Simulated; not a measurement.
# Formation energy of Ag_Al in Al₂O₃

Ag on an Al site (Ag_Al) in Al₂O₃ (R3̄c), in a supercell of 80 atoms. The total energies were computed with PBEsol. Formation energies are given with chemical potentials of the pure elements. For Al that is the Al-rich limit. Other conditions shift all charge states alike, by an amount that depends on the compounds of Ag too. Each straight piece belongs to one charge state, whose charge is the slope; dots mark the transition levels.

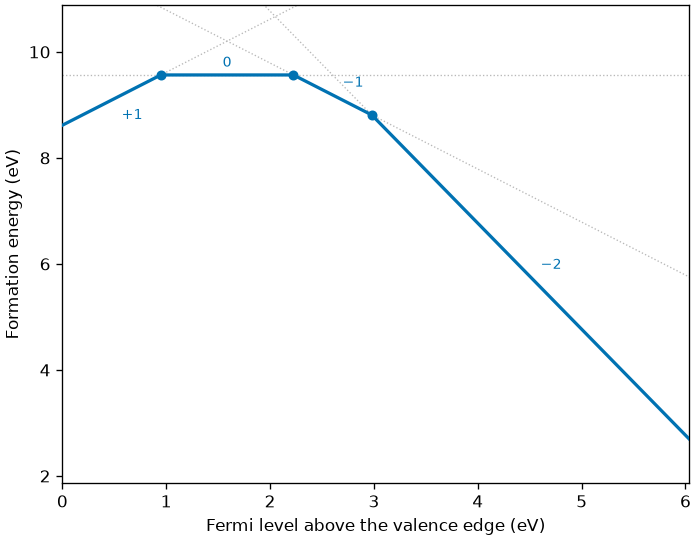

## Read from the plot

1. Which charge state is the lowest with the Fermi level 3.6 eV above the valence edge, and what does the defect cost there?
2. Where is the level ε(+1/0)?

## Answers

1. −2, at 7.57 eV.
2. 0.95 eV above the valence edge, which is 5.09 eV below the conduction edge.

Charge states from +1 to −2 were run. Charged states carry corrections for the periodic images and the potential's zero, of up to 0.50 eV. The gap of 6.04 eV is that of PBEsol, which is as a rule too small; with a hybrid functional levels can move by an eV or more too. The chemical potential of Ag is that of the pure element; where a compound with the host's elements holds it more firmly, the true limit is lower, which raises all these energies alike and leaves the levels alone.

Measured cost of this study's runs, whether or not they are used above, all on 4 threads of Arm Neoverse V1, shared host:

| run | level | formula | atoms | charge | k-mesh | cutoff | runs | wall time |
| --- | --- | --- | --- | --- | --- | --- | --- | --- |
| relaxation of atoms | PBEsol | Al31AgO48 | 80 | -2 | 1×1×1 | 420 eV | 1 | 82 s |
| relaxation of atoms | PBEsol, spin-polarised | Al31AgO48 | 80 | -1 | 1×1×1 | 420 eV | 1 | 3.3 min |
| relaxation of atoms | PBEsol | Al31AgO48 | 80 | 0 | 1×1×1 | 420 eV | 1 | 76 s |
| relaxation of atoms | PBEsol, spin-polarised | Al31AgO48 | 80 | 0 | 1×1×1 | 420 eV | 1 | 98 s |
| relaxation of atoms | PBEsol, spin-polarised | Al31AgO48 | 80 | +1 | 1×1×1 | 420 eV | 2 | 3.2 to 3.3 min each |
| relaxation of atoms and bands | PBEsol | Al2O3 | 10 | 0 | 2×2×2 | 420 eV | 1 | 2.8 s |
| SCF, from a saved state | PBEsol | Al31AgO48 | 80 | -2 | 2×2×2 | 420 eV | 1 | 66 s |
| SCF, from a saved state | PBEsol | Al31AgO48 | 80 | 0 | 2×2×2 | 420 eV | 5 | 72 to 86 s each |
| SCF and fields at the nuclei, from a saved state | PBEsol, spin-polarised | Al31AgO48 | 80 | -1 | 2×2×2 | 420 eV | 1 | 2.6 min |
| SCF and fields at the nuclei, from a saved state | PBEsol, spin-polarised | Al31AgO48 | 80 | 0 | 2×2×2 | 420 eV | 1 | 2.6 min |
| SCF and fields at the nuclei, from a saved state | PBEsol, spin-polarised | Al31AgO48 | 80 | +1 | 2×2×2 | 420 eV | 2 | 2.6 to 2.7 min each |
| SCF and bands | PBEsol | Al2O3 | 10 | 0 | 4×4×4 | 420 eV | 1 | 3 s |
| place-levels (post-processing) | PBEsol | Al31AgO48 | 80 | 0 | – | – | 1 | 0.77 s |

Each time is that of one step. Some steps read the files of earlier runs, which need not all be listed here.
